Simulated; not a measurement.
# A sum rule for AlN

AlN, cubic, space group F4̄3m (No. 216), with a = 4.368 Å. The program computed the response with PBEsol, for independent particles, on a mesh of 12 × 12 × 12 k-points, with Gaussian lines of 0.17 eV full width.

All transitions between bands add to the electrons' share of the dielectric constant, ε∞, each weighted by the inverse of its energy.

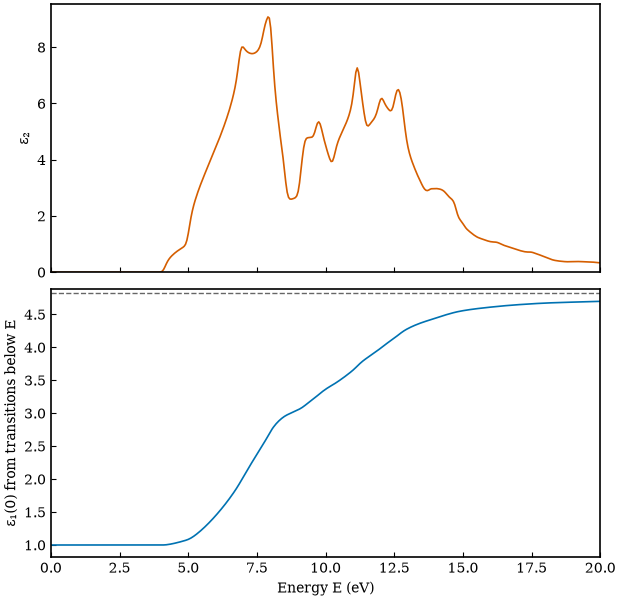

The lower curve adds up the transitions by ε₁(0) = 1 + (2/π) ∫ ε₂(E)/E dE, from zero to the energy on the axis. The dashed line marks where the run's own curve of ε₁ starts, 4.83. Half of what exceeds 1 is reached at 8.4 eV; transitions above 10 eV add 1.46. The integral ends at 4.70, so a small part comes from transitions beyond the plot. Weighted with E instead of 1/E, the same integral counts electrons: up to 20 eV it comes to 5.2 electrons for each AlN.

Local fields, left out here, as a rule lower ε∞. Excitons are missing, so measured absorption is stronger near its onset. PBEsol as a rule gives too small a gap, and with it too large a dielectric constant. This is not the usual form of AlN, which has the space group P6₃mc.

Run time: 2.9 s on 4 threads of Arm Neoverse V2, shared host (SCF and optical response, PBEsol, AlN, 2 atoms, k-mesh 9×9×9, cutoff 420 eV, dense mesh 12×12×12).
